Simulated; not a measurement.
# Soft modes of Bi

Bi (space group Im3̄m, No. 229), a = 3.882 Å. The plot shows phonons computed with LDA from force constants that density-functional perturbation theory gave on 4 × 4 × 4 wavevectors (a plane-wave cutoff of 844 eV and 12 × 12 × 12 k-points).

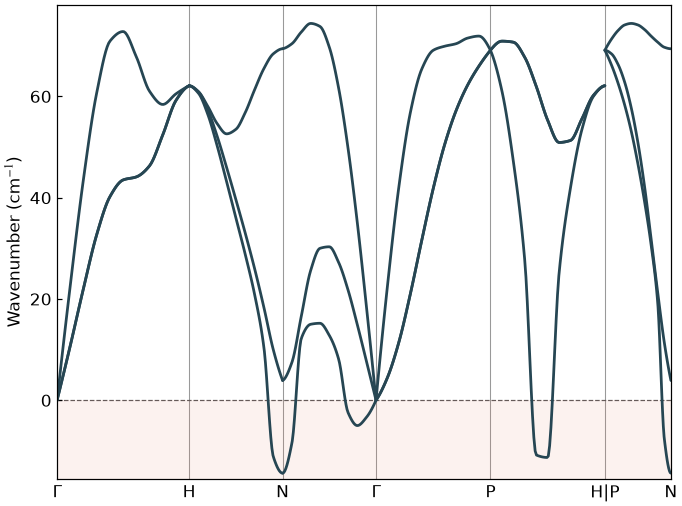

Imaginary frequencies are drawn below zero, as usual. One branch dips below zero; the softest mode has 14.4i cm⁻¹, at N. A static lattice of this kind isn't a minimum of the energy with LDA: displacing the atoms along the softest mode lowers it. Interpolated over the whole Brillouin zone, roughly 3 % of the modes are imaginary. So small an imaginary frequency can change sign with the volume or the settings. Whether the structure survives at higher temperature isn't settled by this: that takes anharmonic calculations.

This is not the usual form of Bi, which has the space group R3̄m.

Cost of the run (DFPT phonons, LDA, Bi, 1 atom, k-mesh 12×12×12, cutoff 843.6 eV, q-mesh 4×4×4): 74 s of wall time on 4 threads of Arm Neoverse V2, shared host.
